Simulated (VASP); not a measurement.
# The band structure of TlBiS₂, by element

TlBiS₂ (space group R3̄m, No. 166), a = 4.058 Å and c = 21.220 Å. Computed with LDA in VASP (a plane-wave cutoff of 350 eV and 6 × 6 × 6 k-points). The size of the dots shows how much of each state lies on each element, as shares of the weight projected on atoms.

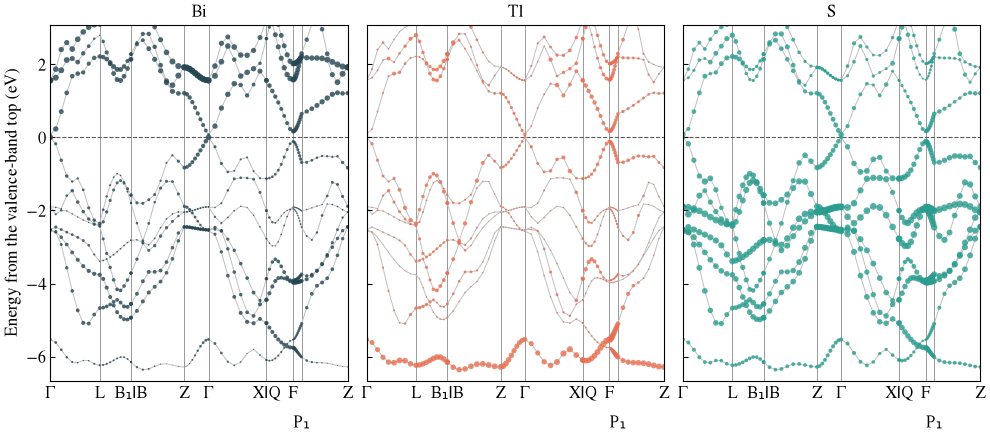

At the valence-band top, at Γ, 64 % of the weight lies on Bi, 28 % on S and 8 % on Tl. At the conduction-band bottom, at Γ, 61 % of the weight lies on S, 24 % on Tl and 15 % on Bi. Both band edges lie at Γ on this path. The gap is 0.08 eV and direct on this path, to within 0.01 eV. The run leaves out spin–orbit coupling, which for Bi and Tl splits and shifts bands noticeably.

Run time: 22 s on 8 MPI ranks of Intel Xeon 6975P-C (Granite Rapids), shared host (VASP, SCF and bands, LDA, TlBiS2, 4 atoms, k-mesh 6×6×6, cutoff 350 eV).
